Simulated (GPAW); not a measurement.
# X-ray absorption near the B K edge of ScB₂ beside the emission into the same level

ScB₂ in the hexagonal space group P6/mmm, with a = 3.150 Å and c = 3.520 Å. The absorbing B atom has three B at 1.82 Å as nearest neighbours. GPAW gave the spectrum, with LDA and dipole transitions into the empty bands. The core level stays filled, so the final states are those of the ground state. Each line is drawn as a Gaussian of 0.9 eV full width that widens to 3.5 eV at 25 eV.

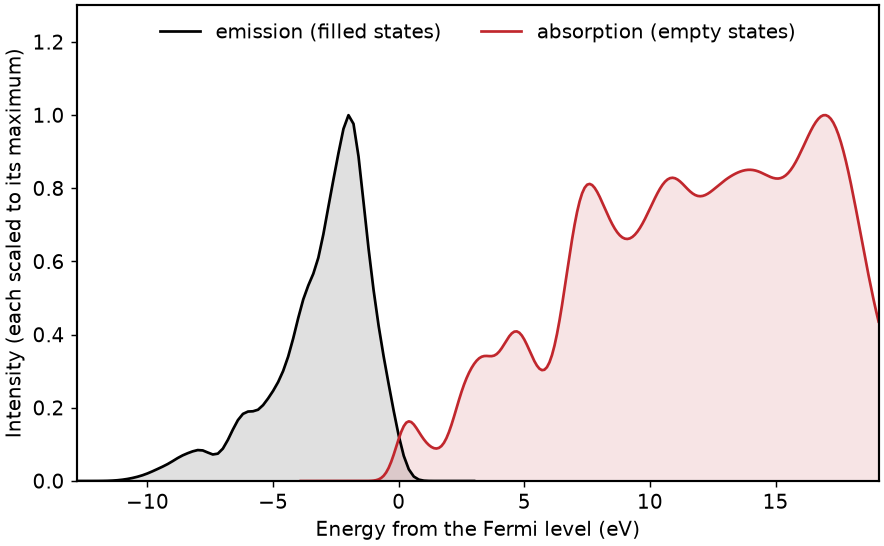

The emission is strongest 2.0 eV below the Fermi level, the absorption 17.0 eV above it. There is no gap on the mesh used, so the filled and empty parts meet. Both parts show the p character at the B atom: emission that of the filled bands, absorption that of the empty ones. Such bands belong to the neighbours as well. The missing core hole would change the absorption, in the first few eV most of all.

Unless a measurement is named, the values are calculated.

Wall times of the underlying runs (GPAW, LDA, ScB2, 3 atoms, cutoff 430 eV), all on 4 MPI ranks of Intel Xeon Platinum 8488C (Sapphire Rapids), shared host:

| run | k-mesh | spectrum's k-mesh | empty bands | wall time |
| --- | --- | --- | --- | --- |
| SCF | 9×9×7 | – | – | 8 s |
| core-level spectrum | 12×12×10 | 11×11×9 | 26 | 34 s |
